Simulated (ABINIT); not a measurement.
# Beyond one shot: CuCl (R3m), part 3 of 3

How far does self-consistency move the gap of CuCl (R3m)?

ABINIT 10.8.3; LDA and many-body steps on it, plane waves. Known limits of the many-body steps: not at the basis limit; d shell near the gap, gap tends to lie low; coarse k mesh.

So far. Step 10 (evGW, cycle 1): Against G0W0 in ABINIT (4×4×4 mesh, 49 bands, screening to 106.1 eV, Godby-Needs plasmon pole), the gap moves by +0.783 eV. Step 13 (evGW, cycle 2): Against the cycle before, the gap moves by +0.134 eV.

In doubt: a PseudoDojo file used here is known to give poor structures and forces, which bears on pressures, cells, forces and phonons.

## Step 14: Screening, 4×4×4 mesh, 49 bands, screening to 106.1 eV

This step: RPA screening on LDA, plane waves, norm-conserving pseudopotentials.

Contents of run.abi:

```
acell 3*1.0 Angstrom
rprim 
  1.917158992637 1.106872260478 3.068559507900
  -1.917158992637 1.106872260478 3.068559507900
  -0.000000000000 -2.213744520957 3.068559507900
ntypat 2
znucl 29 17
natom 2
typat 1 2
xred 
  0.987294000000 0.987294000000 0.987294000000
  0.245706000000 0.245706000000 0.245706000000
pp_dirpath "pseudos"
pseudos "Cu.upf, Cl.upf"
ecut 38
ngkpt 4 4 4
nshiftk 1
shiftk 0 0 0
kptopt 1
chksymbreak 0
istwfk *1
occopt 1
irdwfk 1
optdriver 3
nband 49
ecuteps 3.9
inclvkb 2
awtr 1
symchi 1
gwcalctyp 10
mbpt_sciss 2.317 eV
nqptdm 1
qptdm 
  0 0 0
indata_prefix "in"
outdata_prefix "out"
tmpdata_prefix "tmp"
```

The run is started by

```
> OMP_NUM_THREADS=1 mpirun -n 8 abinit run.abi > log
```

Numbers of over 12 decimals in the logs are rounded to 6 here.

Log:

```text
.Version 10.8.3 of ABINIT. v10.8.2 released Aug 2026.

 Symmetries : space group R3 m (#160); Bravais hR (rhombohedral)
[... echo of the input left out ...]
== DATASET  1 ==================================================================
-   mpi_nproc: 8, omp_nthreads: 1 (-1 if OMP is not activated)

--- !DatasetInfo
iteration_state: {dtset: 1, }
dimensions: {natom: 2, nkpt: 13, mband: 49, nsppol: 1, nspinor: 1, nspden: 1, mpw: 2970, }
cutoff_energies: {ecut:  38.0, pawecutdg:  -1.0, }
[...]
[... chi0 elements left out ...]
 For q-point:  0.000010 0.000020 0.000030
  dielectric constant =   6.9327
  dielectric constant without local fields =   7.2289

  Average fulfillment of the sum rule on Im[epsilon] for q-point    1 :     32.83  [%]
[... wings left out ...]
== END DATASET(S) ==============================================================
================================================================================

 -outvars: echo values of variables after computation  --------
           etotal      0.0000000000E+00
            nband          49
             nkpt          13
          spgroup         160
 [... the other variables as echoed above ...]

 Calculation completed.
```

It took 5.4 s on 8 MPI ranks of Arm Neoverse N1, shared host; peak memory 0.76 GiB; 42 s of CPU time.

This step gave:

```yaml
eps_infinity_with_local_fields_on_this_mesh_along_the_program_s_q_direction: 6.933
the_same_without_local_fields: 7.229
plasma_frequency: 30.29 eV
plane_waves_in_the_screening_matrix: 113
```

This screening uses the functional's bands under a rigid shift, the mean opening of the cycle before.

## Step 15: Screening, 4×4×4 mesh, 49 bands, screening to 106.1 eV

This step: RPA screening on LDA from quasiparticle energies, plane waves, norm-conserving pseudopotentials.

run.abi: that of step 14 with these lines changed.

```diff
@@ -29,7 +29,18 @@
 symchi 1
+irdqps 1
 gwcalctyp 10
-mbpt_sciss 2.317 eV
-nqptdm 1
+nqptdm 12
 qptdm 
-  0 0 0
+  0.2500000000 0.0000000000 0.0000000000
+  0.5000000000 0.0000000000 0.0000000000
+  0.2500000000 0.2500000000 0.0000000000
+  0.5000000000 0.2500000000 0.0000000000
+  -0.2500000000 0.2500000000 0.0000000000
+  0.5000000000 0.5000000000 0.0000000000
+  0.2500000000 0.2500000000 0.2500000000
+  0.5000000000 0.2500000000 0.2500000000
+  -0.2500000000 0.2500000000 0.2500000000
+  0.5000000000 0.5000000000 0.2500000000
+  -0.2500000000 0.5000000000 0.2500000000
+  0.5000000000 0.5000000000 0.5000000000
 indata_prefix "in"
```

Contents of mrgscr.stdin:

```
2
merged
q0_SCR
out_SCR
1
```

The run is started by

```
> OMP_NUM_THREADS=1 mpirun -n 8 abinit run.abi > log; mrgscr < mrgscr.stdin
```

Log:

```text
.Version 10.8.3 of ABINIT. v10.8.2 released Aug 2026.

 Symmetries : space group R3 m (#160); Bravais hR (rhombohedral)
[... echo of the input left out ...]
== DATASET  1 ==================================================================
-   mpi_nproc: 8, omp_nthreads: 1 (-1 if OMP is not activated)

--- !DatasetInfo
iteration_state: {dtset: 1, }
dimensions: {natom: 2, nkpt: 13, mband: 49, nsppol: 1, nspinor: 1, nspden: 1, mpw: 2970, }
cutoff_energies: {ecut:  38.0, pawecutdg:  -1.0, }
[...]
q-point number  1        q = ( 0.250000, 0.000000, 0.000000) [r.l.u.]
--------------------------------------------------------------------------------
[... chi0 elements left out ...]
  Average fulfillment of the sum rule on Im[epsilon] for q-point    2 :     45.41  [%]

--------------------------------------------------------------------------------
  q-point number  2        q = ( 0.500000, 0.000000, 0.000000) [r.l.u.]
--------------------------------------------------------------------------------
[... chi0 elements left out ...]
  Average fulfillment of the sum rule on Im[epsilon] for q-point    3 :     39.37  [%]

 [... 10 further q-points ...]
```

Elapsed: 26 s, on 8 MPI ranks; peak memory 1.1 GiB.

This step gave:

| Property | Result |
| --- | --- |
| plasma frequency | 30.29 eV |
| plane waves in the screening matrix | 113 |

This screening reads the quasiparticle levels of the cycle before.

## Step 16: evGW, cycle 3

This step: evGW on LDA, plane waves, norm-conserving pseudopotentials.

run.abi: that of step 15 with these lines changed.

```diff
@@ -23,12 +23,10 @@
 irdwfk 1
-optdriver 3
+optdriver 4
 nband 49
-ecuteps 3.9
-inclvkb 2
-awtr 1
-symchi 1
-irdqps 1
 gwcalctyp 10
-nqptdm 12
-qptdm 
+ecutsigx 38
+symsigma 1
+nkptgw 13
+kptgw 
+  0.0000000000 0.0000000000 0.0000000000
   0.2500000000 0.0000000000 0.0000000000
@@ -45,2 +43,20 @@
   0.5000000000 0.5000000000 0.5000000000
+bdgw 
+  6 17
+  6 17
+  6 17
+  6 17
+  6 17
+  6 17
+  6 17
+  6 17
+  6 17
+  6 17
+  6 17
+  6 17
+  6 17
+ecuteps 3.9
+irdscr 1
+ppmodel 1
+irdqps 1
 indata_prefix "in"
```

The run is started by

```
> OMP_NUM_THREADS=1 mpirun -n 8 abinit run.abi > log
```

Log:

```text
.Version 10.8.3 of ABINIT. v10.8.2 released Aug 2026.

 Symmetries : space group R3 m (#160); Bravais hR (rhombohedral)
[... echo of the input left out ...]
== DATASET  1 ==================================================================
-   mpi_nproc: 8, omp_nthreads: 1 (-1 if OMP is not activated)

--- !DatasetInfo
iteration_state: {dtset: 1, }
dimensions: {natom: 2, nkpt: 13, mband: 49, nsppol: 1, nspinor: 1, nspden: 1, mpw: 2970, }
cutoff_energies: {ecut:  38.0, pawecutdg:  -1.0, }
[...]
.  kptgw no:  3; Maximum DeltaE = (   0.010  -0.001) for band index:  4
[...]
.  kptgw no: 12; Maximum DeltaE = (   0.010  -0.000) for band index:  4
.  kptgw no: 13; Maximum DeltaE = (   0.012  -0.000) for band index:  4

== END DATASET(S) ==============================================================
================================================================================

 -outvars: echo values of variables after computation  --------
           etotal      0.0000000000E+00
            nband          49
             nkpt          13
          spgroup         160
 [... the other variables as echoed above ...]

 Calculation completed.
```

Run time: 76 s. Hardware: 8 MPI ranks; peak memory 2.1 GiB.

Numbers from this step:

- quasiparticle gap on the mesh: 2.486 eV
- gap of the density functional on the mesh: 0.3954 eV
- k of the valence top: 0, 0, 0
- k of the conduction bottom: 0, 0, 0
- least direct quasiparticle gap on the computed points: 2.486 eV

Against the cycle before, the gap moves by +0.031 eV.

## Step 17: Screening, 4×4×4 mesh, 49 bands, screening to 106.1 eV

This step: RPA screening on LDA, plane waves, norm-conserving pseudopotentials.

Contents of run.abi:

```
acell 3*1.0 Angstrom
rprim 
  1.917158992637 1.106872260478 3.068559507900
  -1.917158992637 1.106872260478 3.068559507900
  -0.000000000000 -2.213744520957 3.068559507900
ntypat 2
znucl 29 17
natom 2
typat 1 2
xred 
  0.987294000000 0.987294000000 0.987294000000
  0.245706000000 0.245706000000 0.245706000000
pp_dirpath "pseudos"
pseudos "Cu.upf, Cl.upf"
ecut 38
ngkpt 4 4 4
nshiftk 1
shiftk 0 0 0
kptopt 1
chksymbreak 0
istwfk *1
occopt 1
irdwfk 1
optdriver 3
nband 49
ecuteps 3.9
inclvkb 2
awtr 1
symchi 1
gwcalctyp 10
mbpt_sciss 2.350 eV
nqptdm 1
qptdm 
  0 0 0
indata_prefix "in"
outdata_prefix "out"
tmpdata_prefix "tmp"
```

Log:

```text
.Version 10.8.3 of ABINIT. v10.8.2 released Aug 2026.

 Symmetries : space group R3 m (#160); Bravais hR (rhombohedral)
[... echo of the input left out ...]
== DATASET  1 ==================================================================
-   mpi_nproc: 8, omp_nthreads: 1 (-1 if OMP is not activated)

--- !DatasetInfo
iteration_state: {dtset: 1, }
dimensions: {natom: 2, nkpt: 13, mband: 49, nsppol: 1, nspinor: 1, nspden: 1, mpw: 2970, }
cutoff_energies: {ecut:  38.0, pawecutdg:  -1.0, }
[...]
[... chi0 elements left out ...]
 For q-point:  0.000010 0.000020 0.000030
  dielectric constant =   6.8862
  dielectric constant without local fields =   7.1814

  Average fulfillment of the sum rule on Im[epsilon] for q-point    1 :     32.87  [%]
[... wings left out ...]
== END DATASET(S) ==============================================================
================================================================================

 -outvars: echo values of variables after computation  --------
           etotal      0.0000000000E+00
            nband          49
             nkpt          13
          spgroup         160
 [... the other variables as echoed above ...]

 Calculation completed.
```

It took 5.8 s on 8 MPI ranks; peak memory 0.76 GiB.

Numbers from this step:

```yaml
eps_infinity_with_local_fields_on_this_mesh_along_the_program_s_q_direction: 6.886
the_same_without_local_fields: 7.181
plasma_frequency: 30.29 eV
plane_waves_in_the_screening_matrix: 113
```

This screening uses the functional's bands under a rigid shift, the mean opening of the cycle before.

## Step 18: Screening, 4×4×4 mesh, 49 bands, screening to 106.1 eV

This step: RPA screening on LDA from quasiparticle energies, plane waves, norm-conserving pseudopotentials.

run.abi: that of step 17 with these lines changed.

```diff
@@ -29,7 +29,18 @@
 symchi 1
+irdqps 1
 gwcalctyp 10
-mbpt_sciss 2.350 eV
-nqptdm 1
+nqptdm 12
 qptdm 
-  0 0 0
+  0.2500000000 0.0000000000 0.0000000000
+  0.5000000000 0.0000000000 0.0000000000
+  0.2500000000 0.2500000000 0.0000000000
+  0.5000000000 0.2500000000 0.0000000000
+  -0.2500000000 0.2500000000 0.0000000000
+  0.5000000000 0.5000000000 0.0000000000
+  0.2500000000 0.2500000000 0.2500000000
+  0.5000000000 0.2500000000 0.2500000000
+  -0.2500000000 0.2500000000 0.2500000000
+  0.5000000000 0.5000000000 0.2500000000
+  -0.2500000000 0.5000000000 0.2500000000
+  0.5000000000 0.5000000000 0.5000000000
 indata_prefix "in"
```

mrgscr.stdin is that of step 15.

The run is started by

```
> OMP_NUM_THREADS=1 mpirun -n 8 abinit run.abi > log; mrgscr < mrgscr.stdin
```

Log:

```text
.Version 10.8.3 of ABINIT. v10.8.2 released Aug 2026.

 Symmetries : space group R3 m (#160); Bravais hR (rhombohedral)
[... echo of the input left out ...]
== DATASET  1 ==================================================================
-   mpi_nproc: 8, omp_nthreads: 1 (-1 if OMP is not activated)

--- !DatasetInfo
iteration_state: {dtset: 1, }
dimensions: {natom: 2, nkpt: 13, mband: 49, nsppol: 1, nspinor: 1, nspden: 1, mpw: 2970, }
cutoff_energies: {ecut:  38.0, pawecutdg:  -1.0, }
[...]
q-point number  1        q = ( 0.250000, 0.000000, 0.000000) [r.l.u.]
--------------------------------------------------------------------------------
[... chi0 elements left out ...]
  Average fulfillment of the sum rule on Im[epsilon] for q-point    2 :     45.48  [%]

--------------------------------------------------------------------------------
  q-point number  2        q = ( 0.500000, 0.000000, 0.000000) [r.l.u.]
--------------------------------------------------------------------------------
[... chi0 elements left out ...]
  Average fulfillment of the sum rule on Im[epsilon] for q-point    3 :     39.41  [%]

 [... 10 further q-points ...]
```

Wall time 31 s (8 MPI ranks); peak memory 1.1 GiB; 4.1 min of CPU time.

Numbers from this step:

```
plasma frequency                    : 30.29 eV
plane waves in the screening matrix : 113
```

This screening reads the quasiparticle levels of the cycle before.

## Step 19: evGW, cycle 4

This step: evGW on LDA, plane waves, norm-conserving pseudopotentials.

run.abi: that of step 18 with these lines changed.

```diff
@@ -23,12 +23,10 @@
 irdwfk 1
-optdriver 3
+optdriver 4
 nband 49
-ecuteps 3.9
-inclvkb 2
-awtr 1
-symchi 1
-irdqps 1
 gwcalctyp 10
-nqptdm 12
-qptdm 
+ecutsigx 38
+symsigma 1
+nkptgw 13
+kptgw 
+  0.0000000000 0.0000000000 0.0000000000
   0.2500000000 0.0000000000 0.0000000000
@@ -45,2 +43,20 @@
   0.5000000000 0.5000000000 0.5000000000
+bdgw 
+  6 17
+  6 17
+  6 17
+  6 17
+  6 17
+  6 17
+  6 17
+  6 17
+  6 17
+  6 17
+  6 17
+  6 17
+  6 17
+ecuteps 3.9
+irdscr 1
+ppmodel 1
+irdqps 1
 indata_prefix "in"
```

The run is started by

```
> OMP_NUM_THREADS=1 mpirun -n 8 abinit run.abi > log
```

Log:

```text
.Version 10.8.3 of ABINIT. v10.8.2 released Aug 2026.

 Symmetries : space group R3 m (#160); Bravais hR (rhombohedral)
[... echo of the input left out ...]
== DATASET  1 ==================================================================
-   mpi_nproc: 8, omp_nthreads: 1 (-1 if OMP is not activated)

--- !DatasetInfo
iteration_state: {dtset: 1, }
dimensions: {natom: 2, nkpt: 13, mband: 49, nsppol: 1, nspinor: 1, nspden: 1, mpw: 2970, }
cutoff_energies: {ecut:  38.0, pawecutdg:  -1.0, }
[...]
.  kptgw no:  3; Maximum DeltaE = (  -0.004   0.000) for band index:  1
[...]
.  kptgw no: 12; Maximum DeltaE = (  -0.004  -0.000) for band index: 12
.  kptgw no: 13; Maximum DeltaE = (   0.002  -0.000) for band index:  2

== END DATASET(S) ==============================================================
================================================================================

 -outvars: echo values of variables after computation  --------
           etotal      0.0000000000E+00
            nband          49
             nkpt          13
          spgroup         160
 [... the other variables as echoed above ...]

 Calculation completed.
```

Run time: 79 s. Hardware: 8 MPI ranks; peak memory 2.1 GiB; 10 min of CPU time.

This step gave:

- quasiparticle gap on the mesh: 2.493 eV
- gap of the density functional on the mesh: 0.3954 eV
- k of the valence top: 0, 0, 0
- k of the conduction bottom: 0, 0, 0
- least direct quasiparticle gap on the computed points: 2.493 eV

Against the cycle before, the gap moves by +0.007 eV.

## Step 20: The runs together

Times are wall times on 8 MPI ranks of Arm Neoverse N1, shared host, good to a factor of about two. A run's time includes the screening step that it read.

| run | mesh | bands | screening cutoff (eV) | DFT gap (eV) | gap on the mesh (eV) | direct (eV) | ε∞ used | time |
| --- | --- | --- | --- | --- | --- | --- | --- | --- |
| G0W0 | 4×4×4 | 49 | 106.1 | 0.395 | 1.538 | 1.538 | 23.79 | 48 s |
| evGW0, cycle 1 | 4×4×4 | 49 | 106.1 | 0.395 | 1.857 | 1.857 | 23.79 | 2 min |
| evGW0, cycle 2 | 4×4×4 | 49 | 106.1 | 0.395 | 1.779 | 1.779 | 23.79 | 2 min |
| evGW0, cycle 3 | 4×4×4 | 49 | 106.1 | 0.395 | 1.781 | 1.781 | 23.79 | 2 min |
| evGW, cycle 1 | 4×4×4 | 49 | 106.1 | 0.395 | 2.321 | 2.321 | 8.31 | 1.8 min |
| evGW, cycle 2 | 4×4×4 | 49 | 106.1 | 0.395 | 2.455 | 2.455 | 7.15 | 1.7 min |
| evGW, cycle 3 | 4×4×4 | 49 | 106.1 | 0.395 | 2.486 | 2.486 | 6.93 | 1.8 min |
| evGW, cycle 4 | 4×4×4 | 49 | 106.1 | 0.395 | 2.493 | 2.493 | 6.89 | 1.9 min |

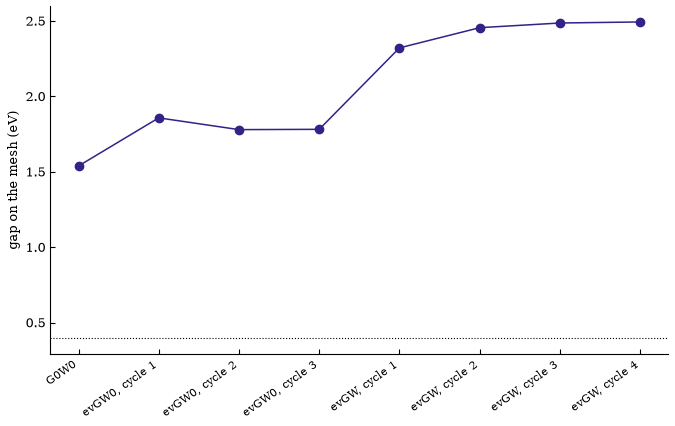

The gap through the cycles; the dotted line is the starting gap.

## Step 21: What came out

```
G0W0           : 1.538 eV
evGW0, cycle 1 : 1.857 eV
evGW0, cycle 2 : 1.779 eV
evGW0, cycle 3 : 1.781 eV
evGW, cycle 1  : 2.321 eV
evGW, cycle 2  : 2.455 eV
evGW, cycle 3  : 2.486 eV
evGW, cycle 4  : 2.493 eV
known limits   : not at the basis limit; d shell near the gap, gap tends to lie low; coarse k mesh
```

**Reading.** Only the bands that the input lists are updated; the others, empty or deep, keep the functional's energies or take a rigid shift. The evGW loop starts from the last levels of evGW0, so its cycles and time come on top of those. evGW0 ends at 1.78 eV, +0.24 eV from G0W0, after 3 cycles that took 3.9 min beside the first screening; the last moved the gap by 0.002 eV. evGW ends at 2.49 eV, +0.96 eV from G0W0, after 4 cycles that took 7.3 min beside the first screening; the last moved the gap by 0.007 eV. The first cycle of evGW0 takes the full correction, without the factor Z, so it overshoots the one-shot value. Bands and cutoff are finite, so the gap is not at the basis limit. The miss can reach some tenths of an eV and take either sign; the mesh is an error of its own. The 4×4×4 mesh is coarse for this cell, which bears on the long-range parts of exchange and screening. In the updated screening the q = 0 part is built from Kohn-Sham bands under a rigid shift, the other q from the quasiparticle levels. A d shell, filled or nearly so, lies near the gap. One-shot GW converges very slowly in bands there, not always from below, and on a semilocal start the gap tends to come out low; starts rich in exact exchange can overshoot instead.

[Paths, hosts, dates, memory and timing lines, banners, echoed tables and standing remarks are left out of the program output.]

[Logs are printed without paths, hosts, clocks, repeated set-up lines and the standing remarks that a program may print on its own settings, such as how far it seeks lower states.]

[Runs of the session that timed out or met a known fault of the program may be left out.]

[Hosts, paths, dates, database ids (printed as entryN), source tags and the programs' standing remarks are cut or masked in the printed files.]

[G0W0 gaps are taken among the corrected bands and points alone; a level outside them can change the order at an edge.]

[Where the unnamed code stands beside ABINIT at settings called matched, ABINIT's density can come from a denser mesh and the files from another edition; pairs whose starting gaps differed by over 0.03 eV were left out, so agreement reads better than it is.]
